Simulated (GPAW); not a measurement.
# Local fields in the response of KCl

Sylvite (KCl), cubic, space group Fm3̄m (No. 225), a = 6.293 Å. GPAW computed the response with LDA, in the random-phase approximation with local fields, on a mesh of 11 × 11 × 11 k-points, with Lorentzian lines of 0.20 eV full width, widened afterwards by a Gaussian of 0.38 eV to dampen the ripples of the k-mesh.

The dashed curve comes from the same bands and matrix elements, but takes the inner field as uniform.

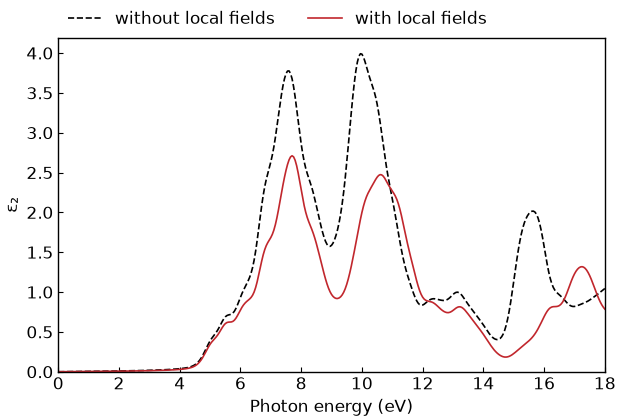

Local fields take the electrons' dielectric constant ε∞ from 2.69 to 2.27, a change of −15.5 %. Over the range shown they shrink the area under ε₂ by 28 %.

Small bumps, above all near the onset, can be left over from the k-mesh. The attraction between electron and hole is left out; with a gap this wide it binds excitons that shape the first part of a measured spectrum. LDA as a rule gives too small a gap, so direct absorption probably starts at a higher energy in the real crystal.

Measured cost of this study's runs, whether or not they are used above (GPAW, LDA, KCl, 2 atoms, cutoff 450 eV), all on 1 thread of Arm Neoverse V2, shared host:

| run | k-mesh | local-field cutoff | wall time |
| --- | --- | --- | --- |
| SCF | 6×6×6 | – | 4.2 s |
| states at fixed density | 11×11×11 | – | 98 s |
| dielectric function | 11×11×11 | 50 eV | 10 s |

Each time is that of one step. Some steps read the files of earlier runs, which need not all be listed here.
